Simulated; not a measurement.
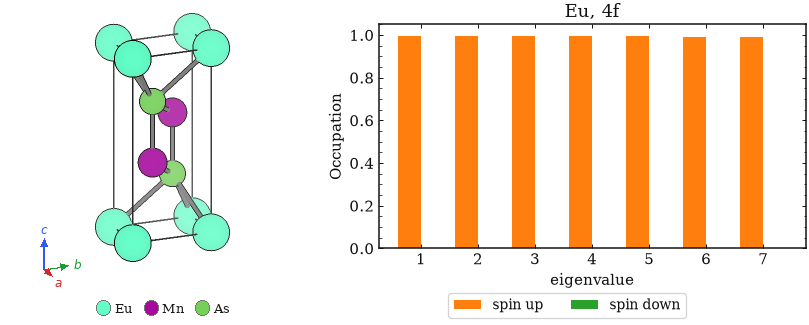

Eigenvalues of the local occupation matrix of the f shell (Löwdin-orthogonalised atomic projectors). The structure is drawn too.

System: EuMn2As2, space group P-3m1 (No. 164), 5 atoms in the cell, EuMn2As2 type; a = 4.01 Å, b = 4.01 Å, c = 7.26 Å, α = 90.00°, β = 90.00°, γ = 120.00°.

Method: DFT PBE+U, scalar-relativistic, plane waves, PAW, Ueff = 6 eV on Eu f, spin-polarised, 6×6×4 k mesh, 420 eV cutoff.

Q: How many states of the shell are filled, counting eigenvalues over 0.6?

A: Counting eigenvalues over 0.6 as filled, Eu has 7 filled f states (f⁷), 7 up and 0 down; the eigenvalues sum to 7.0.

The run may have settled in a state above the lowest, so this need not be the ground state. The atoms aren't at rest in this cell (largest force 0.3 eV/Å), so the relaxed material can differ. The k mesh is coarse for this system. Spin-orbit coupling is left out, which matters for Eu.

The PBE+U single point behind this (5 atoms in its input) took 80 s (wall time) on 4 threads of Arm Neoverse V2, with a peak memory of 0.72 GiB. The host was shared with other jobs. The program was a development build.
